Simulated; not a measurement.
# Single-point calculation of Eu₄Sb₂O (part 1 of 2)

- system: Eu₄Sb₂O (I4/mmm, 14 atoms in the cell)
- method: DFT, PBEsol, plane waves, PAW, Ueff = 3 eV on Eu f, spin-polarised

The structure derives from a Materials Project entry. Figures and captions count atoms from 1; the log counts them from 0 in places.

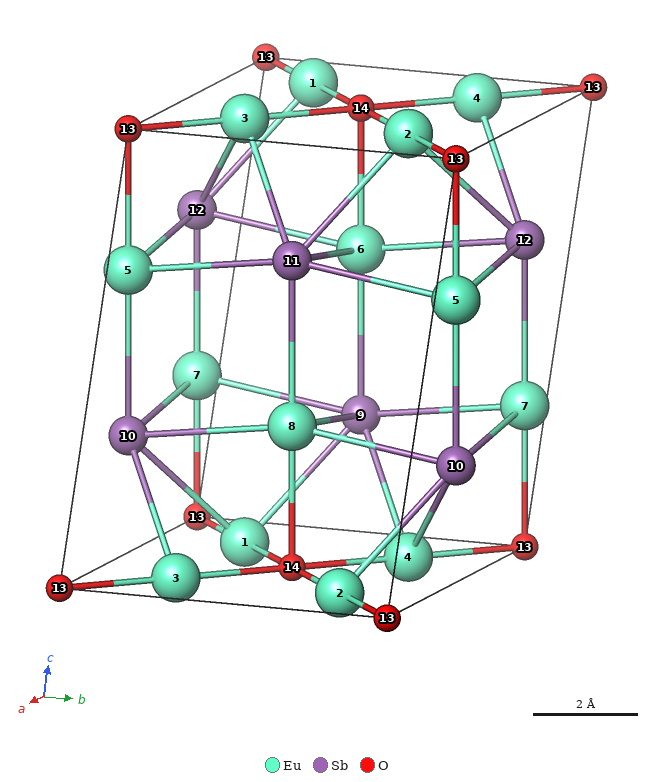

*The structure (ball-and-stick view of the cell of the calculation, seen slightly off an axis; atoms are numbered from 1 in the order of the input). An atom can appear more than once, as a periodic image.*

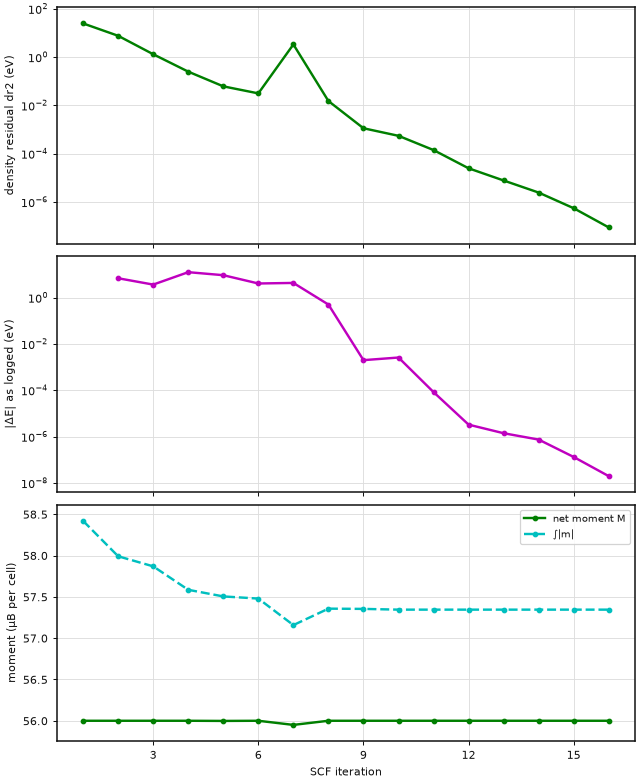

*Convergence of the self-consistent field: density residual dr2, size of the energy change and magnetic moment against the SCF iteration.*

The residual comes down, with one marked jump up, by a factor of about 100, at step 7. The net moment stays at 56.0 μB per cell.

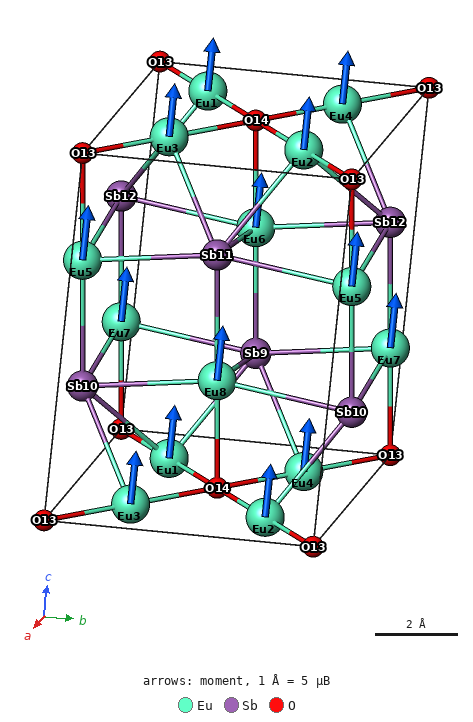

*Magnetic moments of the sites as blue arrows (ball-and-stick view of the cell of the calculation, seen slightly off an axis; atoms are numbered from 1 in the order of the input); small moments hardly show. The run is collinear, so the axis drawn is arbitrary.*

Site moments: Eu5, Eu6, Eu7, Eu8 (6.81 μB); Eu1, Eu2, Eu3, Eu4 (6.62 μB); all 4 Sb atoms (−0.11 μB); O13, O14 (−0.10 μB). They are counted near the atoms and needn't add up to the moment of the cell.

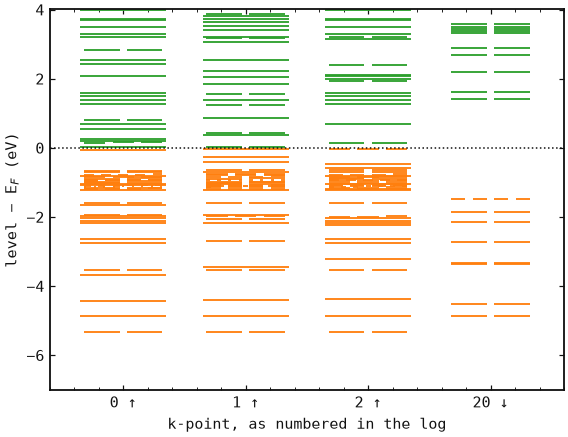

*Kohn–Sham levels near the Fermi level (dotted) at the few k-points that the log prints; levels within 0.02 eV of each other stand side by side.*

The system is metallic on the full mesh.

The input that produced these results follows, with the program's output.

Input file:
```yaml
crystal:
  lattice:
    - [4.834156604, -4.834156604, 0.0]
    - [4.834156604, 4.834156604, 0.0]
    - [-2.417078302, 2.417078302, 8.3492297871]
  atoms:
    - { symbol: Eu, position: [0.25, 0.25, 0.0], spin: 7.28 }
    - { symbol: Eu, position: [0.75, 0.75, 0.0], spin: 7.28 }
    - { symbol: Eu, position: [0.75, 0.25, 0.0], spin: 7.28 }
    - { symbol: Eu, position: [0.25, 0.75, 0.0], spin: 7.28 }
    - { symbol: Eu, position: [0.8333856921, 0.0, 0.6667713843], spin: 7.5 }
    - { symbol: Eu, position: [0.3333856921, 0.5, 0.6667713843], spin: 7.5 }
    - { symbol: Eu, position: [0.1666143079, 0.0, 0.3332286157], spin: 7.5 }
    - { symbol: Eu, position: [0.6666143079, 0.5, 0.3332286157], spin: 7.5 }
    - { symbol: Sb, position: [0.137929632, 0.5, 0.275859264], spin: -0.11 }
    - { symbol: Sb, position: [0.637929632, 0.0, 0.275859264], spin: -0.11 }
    - { symbol: Sb, position: [0.862070368, 0.5, 0.724140736], spin: -0.11 }
    - { symbol: Sb, position: [0.362070368, 0.0, 0.724140736], spin: -0.11 }
    - { symbol: O, position: [0.0, 0.0, 0.0] }
    - { symbol: O, position: [0.5, 0.5, 0.0] }
basis:
  ecutwfc: 420
  precision: f64
kpoints:
  mp_grid: { grid: [4, 4, 4] }
hamiltonian:
  xc: pbesol
  hubbard: { sites: [{ species: Eu, l: f, u_eff: 3.0 }] }
scf:
  occupations: { method: gaussian, width: 0.05 }
  lower_state_search: "off"
  eigensolver: { kind: davidson }
output:
  forces: true
  eigenvalues: true
  stress: true
magnetization:
  spin_polarized: true
```

Run as:
```bash
dft run input.yaml --threads 8 --pin off --max-ram 14336MiB --backend cpu --events-out ev --progress --plain --runs-dir out
```

The program's output:
```
Eu: projections on atomic orbitals take those of the free atom [Kr 4d10] 4f7 5s2 5p6 5d0 6s2, of charge +0.00 (hamiltonian.pseudopotentials.projection_atoms); the dataset's partial waves leave at most 1.0e-3 of an orbital's norm unspanned inside its sphere
Sb: projections on atomic orbitals take those of the free atom [Kr] 4d10 5s2 5p3, of charge +0.00 (hamiltonian.pseudopotentials.projection_atoms); the dataset's partial waves leave at most 3.6e-6 of an orbital's norm unspanned inside its sphere
O: projections on atomic orbitals take those of the free atom [He] 2s2 2p4, of charge +0.00 (hamiltonian.pseudopotentials.projection_atoms); the dataset's partial waves leave at most 1.9e-8 of an orbital's norm unspanned inside its sphere
Engine: dft, aarch64-unknown-linux-gnu
Pseudopotentials: kind: paw
Pseudopotential: Eu, paw, valence charge 17, recommended cutoff 420 eV (normal), Eu.paw
Pseudopotential: Sb, paw, valence charge 15, recommended cutoff 420 eV (normal), Sb.paw
Pseudopotential: O, paw, valence charge 6, recommended cutoff 420 eV (normal), O.paw
Functional definition: PBEsol
  exchange = pbesol_x
  correlation = pbesol_c
davidson cushion auto → on  (block headroom 27 < Hubbard manifold empty extent 31; pin scf.eigensolver.cushion to override)
Crystal: 14 atoms, lattice volume = 390.227 Å³
Basis set: ecut = 420 eV, 7623 PW (Γ), exchange–correlation on 96×96×128 points (8 copies of the dense FFT grid, shifted against one another)
Bands: 161, of which v1, the nominal top of the filled ones, is band 104 counted from 1 (103 counted from 0)
Symmetry: 16 space group operations
Space group: I4/mmm (ITA 139), of the structure as read, at distance tolerance 7.3e-5 Å
Magnetic group: BNS 139.531 (UNI 1191), of the structure as read, at distance tolerance 7.3e-5 Å
k-points: 21 of 64
Non-local potential: Eu, projectors of the file, l = 0: 3, l = 1: 2, l = 2: 2, l = 3: 3
Non-local potential: Sb, projectors of the file, l = 0: 2, l = 1: 2, l = 2: 2, l = 3: 2
Non-local potential: O, projectors of the file, l = 0: 2, l = 1: 2, l = 2: 1
PAW form: soft (Blöchl's): semilocal exchange-correlation on the pseudo side does not see the compensation charge
PAW frozen core: Eu, regenerated for the run's functional, and the local potential with it (the file was generated under x = pbe(κ = 0.804, μ = 0.2195149727645171), c = pbe(β = 0.06672455060314922))
PAW frozen core: Sb, regenerated for the run's functional, and the local potential with it (the file was generated under x = pbe(κ = 0.804, μ = 0.2195149727645171), c = pbe(β = 0.06672455060314922))
PAW frozen core: O, regenerated for the run's functional, and the local potential with it (the file was generated under x = pbe(κ = 0.804, μ = 0.2195149727645171), c = pbe(β = 0.06672455060314922))
PAW one-centre angular grid: Eu, 590 points (default); XC on 64 Gauss nodes
PAW one-centre angular grid: Sb, 590 points (default); XC on 64 Gauss nodes
PAW one-centre angular grid: O, 110 points (default); XC on 64 Gauss nodes
Initial density: superposition of atomic densities (chi_scale 0.1, normalization cell, long waves kept (reshape's long-wave potential 0.76 eV rms))
Starting moments: Σ|m| = 59.56 μB on 12 of 14 sites
Initial wavefunctions: pseudopotential atomic-orbital guess
Functional: x = pbesol(κ = 0.804, μ = 0.12345679012345678), c = pbesol(β = 0.046)
iter 1 solved again at ethr=1.19e-2 eV; its pass at ethr=1.00e-1 eV (dr2=2.48e1 eV) is discarded
```

Run time: the run behind this (14 atoms in its input) took 90 s of wall time on 8 threads of Arm Neoverse V2, with a peak memory of 4.2 GiB. The host was shared with other jobs. The program was a development build.
